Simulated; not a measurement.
**K_B (0) in a 54-atom cell of BP (F-43m)**

Aim: the structure, spin and electronic states of K_B in BP (F-43m) with charge 0. The model is a cell of 54 host atoms with 1 B taken out and 1 K put in.

Main program and level: unnamed code; plane-wave PAW DFT, r2SCAN; relaxation and single points of a defect supercell.

## 1. Starting point

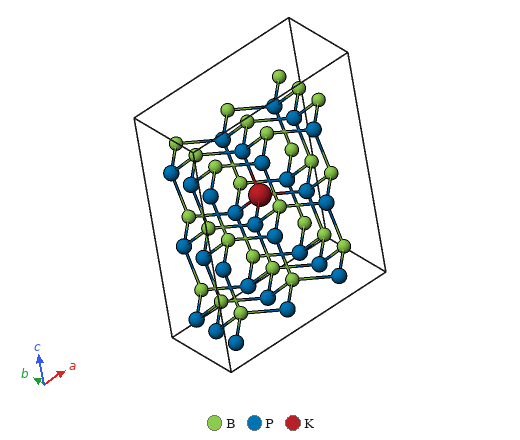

The starting structure, seen slightly off an axis (boron green, phosphorus blue, potassium red).

The cell holds 54 atoms: 26 B, 27 P and 1 K. Cell: a = 9.623 Å, b = 9.623 Å, c = 9.623 Å, α = 60.0°, β = 60.0°, γ = 60.0°. It derives from BP (space group F-43m). Nearest the centre at fractional (0.667, 0.333, 0.667): K47 at 0.00 Å, P22 at 1.96 Å, P40 at 1.96 Å, P24 at 1.96 Å, P28 at 1.96 Å, B41 at 3.21 Å, B35 at 3.21 Å, B29 at 3.21 Å.

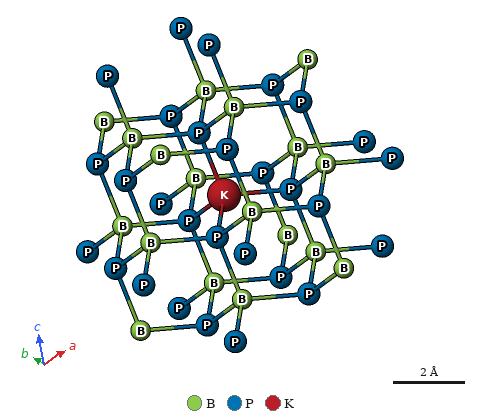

The atoms within 5 Å of the centre.

Structure file:

```xyz
54
Lattice="0.0000 6.8046 6.8046 6.8046 0.0000 6.8046 6.8046 6.8046 0.0000" Properties=species:S:1:pos:R:3 pbc="T T T"
B     0.0000    0.0000    0.0000
P     3.4023    3.4023    3.4023
B     2.2682    2.2682    0.0000
P     5.6705    5.6705    3.4023
B     4.5364    4.5364    0.0000
P     7.9386    7.9386    3.4023
B     2.2682    0.0000    2.2682
P     5.6705    3.4023    5.6705
B     4.5364    2.2682    2.2682
P     7.9386    5.6705    5.6705
B     6.8046    4.5364    2.2682
P    10.2068    7.9386    5.6705
B     4.5364    0.0000    4.5364
P     7.9386    3.4023    7.9386
B     6.8046    2.2682    4.5364
P    10.2068    5.6705    7.9386
B     9.0727    4.5364    4.5364
P    12.4750    7.9386    7.9386
B     0.0000    2.2682    2.2682
P     3.4023    5.6705    5.6705
B     2.2682    4.5364    2.2682
P     5.6705    7.9386    5.6705
B     4.5364    6.8046    2.2682
P     7.9386   10.2068    5.6705
B     2.2682    2.2682    4.5364
P     5.6705    5.6705    7.9386
B     4.5364    4.5364    4.5364
P     7.9386    7.9386    7.9386
B     6.8046    6.8046    4.5364
P    10.2068   10.2068    7.9386
B     4.5364    2.2682    6.8046
P     7.9386    5.6705   10.2068
B     6.8046    4.5364    6.8046
P    10.2068    7.9386   10.2068
B     9.0727    6.8046    6.8046
P    12.4750   10.2068   10.2068
B     0.0000    4.5364    4.5364
P     3.4023    7.9386    7.9386
B     2.2682    6.8046    4.5364
P     5.6705   10.2068    7.9386
B     4.5364    9.0727    4.5364
P     7.9386   12.4750    7.9386
B     2.2682    4.5364    6.8046
P     5.6705    7.9386   10.2068
B     4.5364    6.8046    6.8046
P     7.9386   10.2068   10.2068
K     6.8046    9.0727    6.8046
P    10.2068   12.4750   10.2068
B     4.5364    4.5364    9.0727
P     7.9386    7.9386   12.4750
B     6.8046    6.8046    9.0727
P    10.2068   10.2068   12.4750
B     9.0727    9.0727    9.0727
P    12.4750   12.4750   12.4750
```

Known beforehand: the electronic dielectric constant, 9.31, and the static one, 9.42, computed on the host (DFPT, PBEsol, on the r2SCAN cell), and a cell off the functional's own equilibrium shifts the ionic part.

The cell's shortest repeat is 9.6 Å.

## 2. Relaxing the atoms, r2SCAN

Random displacements of about 0.05 Å break the site symmetry at the start, so that the relaxation can reach a distorted minimum if there is one. Forces are taken on a 2×2×2 shifted mesh.

q0.relax/input.yaml reads:

```yaml
crystal:
  lattice:
    - [0.0, 2.26818541, 2.26818541]
    - [2.26818541, 0.0, 2.26818541]
    - [2.26818541, 2.26818541, 0.0]
  atoms:
    - { symbol: B, position: [0.0, 0.0, 0.0] }
    - { symbol: P, position: [0.75, 0.75, 0.75] }
  supercell: [3, 3, 3]
  defects: [{ substitution: { at: 46, symbol: K } }]
basis:
  ecutwfc: 500
  xc_grid: 2
hamiltonian:
  xc: r2scan
  pseudopotentials: { kind: paw, paw: { folder: soft_1 } }
kpoints:
  mp_grid: { grid: [2, 2, 2], shift: [0.5, 0.5, 0.5] }
scf:
  occupations: { method: fixed }
  max_iter: 80
output:
  forces: true
  charged_corrections: { epsilon: 9.31, static_epsilon: 9.42 }
relax:
  f_tol: 0.02
  max_steps: 80
  random_displacement: { amplitude: 0.05, seed: 7985 }
checkpoint:
  write: "../q0.relax.run"
  compress: false
  write_wavefunctions: true
  write_every: 100000
```

Launch:

```console
$ dft run input.yaml --threads 4 --pin off --max-ram 7536MiB --backend cpu --events-out ev --progress --plain --runs-dir out
```

Numbers of over 12 decimals in the logs are rounded to 6 here.

Output:

```text
[... repeated set-up lines and file paths are left out, and long positions are rounded to six places ...]
Engine: dft, aarch64-unknown-linux-gnu
Pseudopotentials: kind: paw
Pseudopotential: B, paw, valence charge 3, recommended cutoff 500 eV (meta_gga), soft_1/B.paw
Pseudopotential: P, paw, valence charge 5, recommended cutoff 500 eV (meta_gga), soft_1/P.paw
Pseudopotential: K, paw, valence charge 9, recommended cutoff 500 eV (meta_gga), soft_1/K.paw
Functional definition: r2SCAN
  parameter k0 = 0.174
  parameter k1 = 0.065
  parameter a1 = 4.9479
  exchange = r2scan_x(k0 = k0, k1 = k1, a1 = a1)
  correlation = r2scan_c
Crystal: 54 atoms, lattice volume = 630.129 Å³
Basis set: ecut = 500 eV, 16049 PW (Γ), exchange–correlation on 144×144×144 points (8 copies of the dense FFT grid, shifted against one another)
Bands: 165, of which v1, the nominal top of the filled ones, is band 111 counted from 1 (110 counted from 0)
Symmetry: 1 space group operations
k-points: 4 of 8 (time reversal used)
Non-local potential: B, projectors of the file, l = 0: 2, l = 1: 2, l = 2: 1
Non-local potential: P, projectors of the file, l = 0: 2, l = 1: 2, l = 2: 1
Non-local potential: K, projectors of the file, l = 0: 3, l = 1: 2, l = 2: 2
PAW form: soft (Blöchl's): semilocal exchange-correlation on the pseudo side does not see the compensation charge
PAW frozen core: B, regenerated for the run's functional (the file was generated under x = pbe(κ = 0.804, μ = 0.219515), c = pbe(β = 0.066725))
PAW frozen core: P, regenerated for the run's functional (the file was generated under x = pbe(κ = 0.804, μ = 0.219515), c = pbe(β = 0.066725))
PAW frozen core: K, regenerated for the run's functional (the file was generated under x = pbe(κ = 0.804, μ = 0.219515), c = pbe(β = 0.066725))
PAW one-centre angular grid: B, 302 points (default); XC on 223 of its mesh's 2233 points in the sphere
PAW one-centre angular grid: P, 302 points (default); XC on 160 Gauss nodes
PAW one-centre angular grid: K, 302 points (default); XC on 160 Gauss nodes
Initial density: superposition of atomic densities (chi_scale 0.1, normalization cell, long waves kept (reshape's long-wave potential 0.09 eV rms))
Initial wavefunctions: pseudopotential atomic-orbital guess
Functional: x = r2scan, c = r2scan; τ floored in thin density (d = 2e-4 eV/Å³)
SCF iter   1: F=—  HF=-26127.797535 eV  |F-HF|=—  |Δ(HF+E_count)|=         —  Δρ=8.67e-2  dr2=7.64e1  dr2_τ=5.94e0  ethr=3.10e-3  ⟨swp⟩=6.0  Hψ=2512  notcnv=0  defer=207
preconditioner: auto → Resta (q_TF=auto, 2.293 Å⁻¹)  ε∞=4.5  [insulator: Δε(μ)=0.153 eV  Ē_g=11.789 eV  n_scr=136 (ndim 8)  ℏωp=21.9 eV  f_vac=0.000  ε∞_Penn≈4.5]
SCF iter   2: F=—  HF=-26115.439699 eV  |F-HF|=—  |Δ(HF+E_count)|=    1.24e1  Δρ=4.39e-2  dr2=1.22e1  dr2_τ=6.88e-1  ethr=3.10e-3  ⟨swp⟩=5.0  Hψ=1252  notcnv=0  defer=207
SCF iter   3: F=—  HF=-26114.519289 eV  |F-HF|=—  |Δ(HF+E_count)|=   9.20e-1  Δρ=1.96e-2  dr2=3.28e0  dr2_τ=1.87e-1  ethr=3.10e-3  ⟨swp⟩=4.0  Hψ=1334  notcnv=0  defer=207
SCF iter   4: F=—  HF=-26114.625828 eV  |F-HF|=—  |Δ(HF+E_count)|=   1.07e-1  Δρ=1.22e-2  dr2=1.99e0  dr2_τ=6.60e-2  ethr=1.48e-3  ⟨swp⟩=3.8  Hψ=807  notcnv=0  defer=207
SCF iter   5: F=—  HF=-26114.367837 eV  |F-HF|=—  |Δ(HF+E_count)|=   2.58e-1  Δρ=5.11e-3  dr2=2.11e-1  dr2_τ=7.04e-3  ethr=8.94e-4  ⟨swp⟩=3.0  Hψ=673  notcnv=0  defer=206
SCF iter   6: F=—  HF=-26114.370016 eV  |F-HF|=—  |Δ(HF+E_count)|=   2.18e-3  Δρ=4.51e-3  dr2=1.97e-1  dr2_τ=8.43e-3  ethr=9.51e-5  ⟨swp⟩=3.5  Hψ=1000  notcnv=0  defer=208
SCF iter   7: F=—  HF=-26114.355914 eV  |F-HF|=—  |Δ(HF+E_count)|=   1.41e-2  Δρ=1.49e-3  dr2=2.37e-2  dr2_τ=9.27e-4  ethr=8.88e-5  ⟨swp⟩=3.0  Hψ=509  notcnv=0  defer=208
SCF iter   8: F=—  HF=-26114.356978 eV  |F-HF|=—  |Δ(HF+E_count)|=   1.06e-3  Δρ=1.53e-3  dr2=2.16e-2  dr2_τ=5.78e-4  ethr=1.07e-5  ⟨swp⟩=3.2  Hψ=744  notcnv=0  defer=208
SCF iter   9: F=—  HF=-26114.356164 eV  |F-HF|=—  |Δ(HF+E_count)|=   8.14e-4  Δρ=7.69e-4  dr2=4.96e-3  dr2_τ=3.83e-5  ethr=9.75e-6  ⟨swp⟩=2.0  Hψ=479  notcnv=0  defer=208
SCF iter  10: F=—  HF=-26114.355781 eV  |F-HF|=—  |Δ(HF+E_count)|=   3.82e-4  Δρ=1.00e-4  dr2=6.28e-5  dr2_τ=7.68e-6  ethr=2.23e-6  ⟨swp⟩=1.8  Hψ=708  notcnv=0  defer=208
SCF iter  11: F=-26114.355791 eV  HF=-26114.355791 eV  |F-HF|=2.31e-7  |Δ(HF+E_count)|=   9.84e-6  Δρ=3.35e-5  dr2=5.83e-6  dr2_τ=2.83e-7  ethr=4.50e-9  ⟨swp⟩=4.2  Hψ=2533  notcnv=0
SCF 1 converged in 11 iterations: F = -26114.355791 eV  dr2 = 5.83e-6
  greatest PAW one-centre occupation: 0.992 electrons in one spin orbital (limit 2), on the K atom at site 46 (counted from 0), in its partial waves of l = 0
relax step   1: F+E_penalty+E_count = -26114.35579110 eV  Δ(F+E_penalty+E_count) = +0.000e0 eV  max|allowed force component| = 8.424e0 eV/Å  Δτ_max = 0.0000 Å  (11 SCF iters, dr2 threshold 1.00e-5 eV, accepted)
[... the SCF cycles and remarks between the steps are left out from here to the last step ...]
relax step   2: F+E_penalty+E_count = -26121.75623872 eV  Δ(F+E_penalty+E_count) = -7.400e0 eV  max|allowed force component| = 4.936e0 eV/Å  Δτ_max = 0.1949 Å  (6 SCF iters, dr2 threshold 1.00e-4 eV, accepted)
relax step   3: F+E_penalty+E_count = -26125.16738017 eV  Δ(F+E_penalty+E_count) = -3.411e0 eV  max|allowed force component| = 2.511e0 eV/Å  Δτ_max = 0.1948 Å  (12 SCF iters, dr2 threshold 1.00e-4 eV, accepted)
relax step   4: F+E_penalty+E_count = -26126.56173564 eV  Δ(F+E_penalty+E_count) = -1.394e0 eV  max|allowed force component| = 1.014e0 eV/Å  Δτ_max = 0.1950 Å  (11 SCF iters, dr2 threshold 1.00e-4 eV, accepted)
relax step   5: F+E_penalty+E_count = -26126.95633110 eV  Δ(F+E_penalty+E_count) = -3.946e-1 eV  max|allowed force component| = 8.465e-1 eV/Å  Δτ_max = 0.2000 Å  (14 SCF iters, dr2 threshold 1.00e-4 eV, accepted)
relax step   6: F+E_penalty+E_count = -26127.21944797 eV  Δ(F+E_penalty+E_count) = -2.631e-1 eV  max|allowed force component| = 3.909e-1 eV/Å  Δτ_max = 0.1993 Å  (6 SCF iters, dr2 threshold 1.00e-4 eV, accepted)
relax step   7: F+E_penalty+E_count = -26127.28619933 eV  Δ(F+E_penalty+E_count) = -6.675e-2 eV  max|allowed force component| = 4.943e-1 eV/Å  Δτ_max = 0.1956 Å  (6 SCF iters, dr2 threshold 3.26e-5 eV, accepted)
relax step   8: F+E_penalty+E_count = -26127.25706802 eV  Δ(F+E_penalty+E_count) = +2.913e-2 eV  max|allowed force component| = 5.549e-1 eV/Å  Δτ_max = 0.2000 Å  (6 SCF iters, dr2 threshold 5.21e-5 eV, rejected (line search))
relax step   9: F+E_penalty+E_count = -26127.36785522 eV  Δ(F+E_penalty+E_count) = -8.166e-2 eV  max|allowed force component| = 1.158e-1 eV/Å  Δτ_max = 0.0979 Å  (7 SCF iters, accepted)
relax step  10: F+E_penalty+E_count = -26127.36219423 eV  Δ(F+E_penalty+E_count) = +5.661e-3 eV  max|allowed force component| = 1.705e-1 eV/Å  Δτ_max = 0.1000 Å  (7 SCF iters, dr2 threshold 8.38e-7 eV, rejected (line search))
relax step  11: F+E_penalty+E_count = -26127.37323848 eV  Δ(F+E_penalty+E_count) = -5.383e-3 eV  max|allowed force component| = 2.656e-2 eV/Å  Δτ_max = 0.0487 Å  (7 SCF iters, accepted)
SCF iter   1: F=—  HF=-26127.373479 eV  |F-HF|=—  |Δ(HF+E_count)|=         —  Δρ=2.02e-4  dr2=2.24e-4  dr2_τ=3.16e-4  ethr=2.12e-6  ⟨swp⟩=5.0  Hψ=1321  notcnv=0  defer=208
SCF iter   2: F=—  HF=-26127.373592 eV  |F-HF|=—  |Δ(HF+E_count)|=   1.14e-4  Δρ=1.14e-4  dr2=5.85e-5  dr2_τ=6.16e-7  ethr=1.01e-7  ⟨swp⟩=2.0  Hψ=1136  notcnv=0  defer=207
SCF iter   3: F=—  HF=-26127.373371 eV  |F-HF|=—  |Δ(HF+E_count)|=   2.21e-4  Δρ=2.42e-5  dr2=9.62e-6  dr2_τ=2.08e-7  ethr=2.63e-8  ⟨swp⟩=2.0  Hψ=881  notcnv=0  defer=207
SCF iter   4: F=—  HF=-26127.373371 eV  |F-HF|=—  |Δ(HF+E_count)|=   6.44e-7  Δρ=9.76e-6  dr2=9.17e-7  dr2_τ=2.64e-8  ethr=4.33e-9  ⟨swp⟩=2.0  Hψ=663  notcnv=0  defer=207
SCF iter   5: F=-26127.373371 eV  HF=-26127.373371 eV  |F-HF|=1.12e-8  |Δ(HF+E_count)|=   5.90e-8  Δρ=2.63e-6  dr2=3.55e-8  dr2_τ=1.73e-9  ethr=4.50e-11  ⟨swp⟩=4.0  Hψ=2462  notcnv=0
SCF 12 converged in 5 iterations: F = -26127.373371 eV  dr2 = 3.55e-8
relax step  12: F+E_penalty+E_count = -26127.37337058 eV  Δ(F+E_penalty+E_count) = -1.321e-4 eV  max|allowed force component| = 1.499e-2 eV/Å  Δτ_max = 0.0029 Å  (5 SCF iters, accepted)
NSCF: frozen V_eff on 4 k-points
the band table was solved once a step of the walk had ended and its energy, with any forces and stress, was formed, with the checks that follow a solve (3924 applications of the Hamiltonian). They found nothing against the state; [...]
iter 1 solved again at ethr=1.60e-11 eV; its pass at ethr=3.10e-3 eV (dr2=3.55e-8 eV) is discarded
SCF iter   1: F=—  HF=-26127.373371 eV  |F-HF|=—  |Δ(HF+E_count)|=         —  Δρ=2.63e-6  dr2=3.55e-8  dr2_τ=1.74e-9  ethr=1.60e-11  ⟨swp⟩=1.0  Hψ=1836  notcnv=0
SCF iter   2: F=-26127.373371 eV  HF=-26127.373371 eV  |F-HF|=6.51e-9  |Δ(HF+E_count)|=   9.90e-9  Δρ=1.60e-6  dr2=1.25e-8  dr2_τ=2.16e-10  ethr=1.60e-11  ⟨swp⟩=3.8  Hψ=1407  notcnv=0
SCF 13 converged in 2 iterations: F = -26127.373371 eV  dr2 = 1.25e-8
NSCF: frozen V_eff on 4 k-points
the band table was solved once a step of the walk had ended and its energy, with any forces and stress, was formed, with the checks that follow a solve (2478 applications of the Hamiltonian). They found nothing against the state; [...]
SCF converged after 2 iterations
Free energy (F): -26127.373371 eV
Harris-Foulkes:  -26127.373371 eV  (|F-HF|=6.51e-9)
Internal energy: -26127.373371 eV  (E = F + TS)
E sigma→0 (E₀):  -26127.373371 eV
Fermi energy:    10.045125 eV
--- Per-component energies (eV) ---
  E_band       = 490.770045
  E_kinetic    = 3496.300143
  E_local      = -2082.700379  (includes V_loc(G=0)·N_el)
  E_nonlocal   = 1059.847615
  E_hartree    = 638.887916
  E_xc         = -2852.702278
  E_vxc        = -3102.297470  (∫ρ·V_xc dr)
  E_paw        = -18142.349808  (= ΣΔE_a)
  E_vpaw       = -301.295079  (= ΣTr[D̂ρ^β])
  E_aug_tail   = 0.000005  (compensation charges beyond the density's cutoff)
  E_vtau       = 143.139459  (kinetic-family band-sum trace: ∫τ·v_τ [+ j·A + Jᵃ·Aᵃ] dr)
  E_ewald      = -8241.528162
  E_core_change = -3.128424  (= ΣΔE_core)
  E_smearing   = -0.000000  (= −TS)
  E_closure    = -0.000000  (closes the sum)
  Σ components = -26127.373371   (vs F -26127.373371, Δ=0.00e0)
--- Forces (eV/Å), atoms counted from 1 ---
  atom   1  B      0.00032674     0.00063855    -0.00123333
  atom   2  P      0.00415203     0.00944081    -0.00744717
  [... 19 atoms left out ...]
  atom  22  P     -0.00080655     0.00489618     0.00282170
  [... 1 atom left out ...]
  atom  24  P      0.00726271     0.00841702    -0.00782504
  atom  25  B      0.00356496     0.00271828    -0.00088248
  [... 2 atoms left out ...]
  atom  28  P     -0.00371148     0.00512186     0.00164124
  atom  29  B     -0.00224647    -0.00501228    -0.00160977
  [... 5 atoms left out ...]
  atom  35  B      0.00064672    -0.00106394     0.00439657
  [... 4 atoms left out ...]
  atom  40  P     -0.00046619    -0.00401105     0.00425682
  atom  41  B     -0.00335190     0.00006901    -0.00155235
  [... 3 atoms left out ...]
  atom  45  B     -0.00167707    -0.00429081    -0.00010314
  [... 1 atom left out ...]
  atom  47  K     -0.00365385    -0.00434704     0.00435850
  [... 7 atoms left out ...]
  max |Σ_I F_I| component: 4.13e-3 eV/Å
--- Band table (eV) ---
  k-point 0: bands = ["-21.3408", "-6.8990", "-6.0437", "-5.7240", [... 157 left out ...] "15.7322", "16.2829", "16.3286", "16.4572"]
  k-point 1: bands = ["-21.3408", "-6.6357", "-6.2003", "-5.9511", [... 157 left out ...] "15.7849", "15.8636", "15.9342", "15.9574"]
  [... further k-points left out ...]
--- Relaxed structure (12 steps of the walk, 10 accepted, 0 SCFs on fresh bases) ---
  F+E_penalty+E_count = -26127.37337058 eV   max|allowed force component| = 1.499e-2 eV/Å
  atoms:
    - { symbol: B, position: [-0.000821, 0.000107, 0.002019] }
    - { symbol: P, position: [0.254817, 0.252326, 0.242626] }
    [... 19 atoms left out ...]
    - { symbol: P, position: [0.546371, 0.213087, 0.558726] }
    [... 1 atom left out ...]
    - { symbol: P, position: [0.582780, 0.249237, 0.918815] }
    - { symbol: B, position: [0.336886, 0.333038, -0.001253] }
    [... 2 atoms left out ...]
    - { symbol: P, position: [0.554518, 0.655078, 0.570169] }
    - { symbol: B, position: [0.325826, 0.336639, 0.673014] }
    [... 5 atoms left out ...]
    - { symbol: B, position: [0.326498, 0.667104, 0.673021] }
    [... 4 atoms left out ...]
    - { symbol: P, position: [1.006852, 0.215851, 0.561978] }
    - { symbol: B, position: [0.669090, -0.007362, 0.674179] }
    [... 3 atoms left out ...]
    - { symbol: B, position: [0.664216, 0.330248, 0.327760] }
    [... 1 atom left out ...]
    - { symbol: K, position: [0.700606, 0.349234, 0.575069] }
    [... 7 atoms left out ...]
```

It took 5.5 min on 4 threads of Arm Neoverse V1, shared host; peak memory 3 GiB; 21 min of CPU time.

Relaxation path:

```csv
step,energy less that of the first step (eV),largest force component (eV/Å)
1,0.0000,8.4235
2,-7.4004,4.9359
3,-10.8116,2.5105
4,-12.2059,1.0142
5,-12.6005,0.8465
6,-12.8637,0.3909
7,-12.9304,0.4943
8,-12.9013,0.5549
9,-13.0121,0.1158
10,-13.0064,0.1705
11,-13.0174,0.0266
12,-13.0176,0.0150
```

Relaxation steps 8, 10 were tried and not accepted.

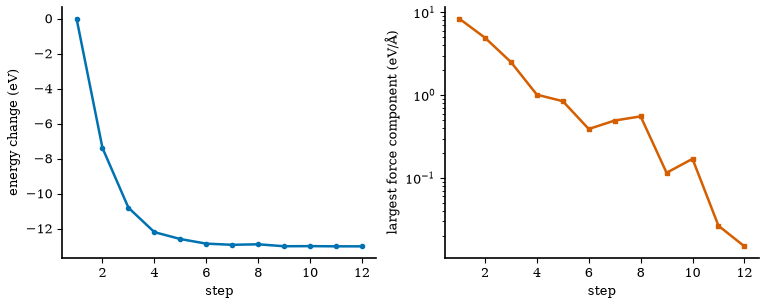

Energy and largest force along the relaxation.

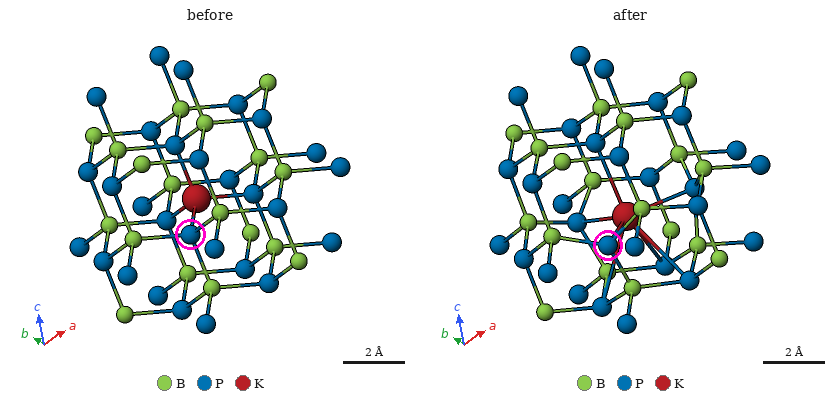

Before and after: the atoms that start within 5 Å of the centre. P22, which moves most, is ringed if it is among them.

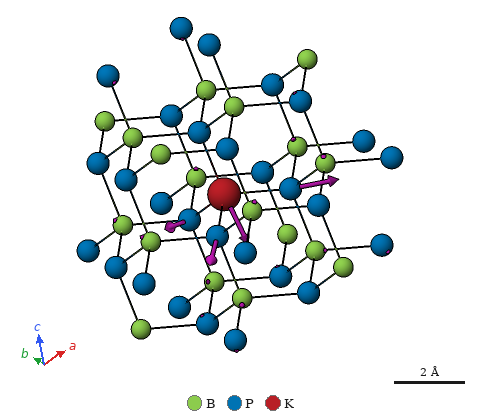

Displacements in the relaxation from the typed sites near the centre, exaggerated, the mean shift taken out; the longest in the cell stands for 0.78 Å.

The atoms that moved most (Å, from the sites as typed, ahead of the random displacement, the mean shift of all atoms taken out):

```csv
atom,dx,dy,dz,length
P22,-0.415,-0.415,-0.507,0.775
K47,-0.511,-0.388,0.335,0.724
P40,-0.374,0.473,0.377,0.711
P28,0.402,-0.281,0.288,0.569
B45,-0.055,-0.050,-0.041,0.085
B41,0.005,0.072,-0.037,0.081
B5,0.011,0.039,-0.068,0.080
B29,0.069,-0.004,-0.032,0.077
```

The largest force component ends at 0.0150 eV/Å, within the tolerance of 0.02 eV/Å. The energy fell by 13.02 eV, counted from the randomly displaced start.

Neighbours of K47 at the end:

```csv
atom,distance (Å)
P22,2.516
P40,2.521
P28,2.536
B45,2.674
P24,2.704
B9,2.709
B51,2.781
P38,3.070
```

(Continued in part 2 of 2.)

[Logs are printed without paths, hosts, clocks, repeated set-up lines and the standing remarks that a program may print on its own settings, such as how far it seeks lower states.]

[Hosts, paths, dates, database ids (printed as entryN), source tags and the programs' standing remarks are cut or masked in the printed files.]

[A defect's name tells the site on which it was built; relaxed atoms can leave that site.]

[For some hosts the program warned that the k-mesh of the response run may be too coarse for force constants and the static dielectric constant; such warnings are not shown here.]
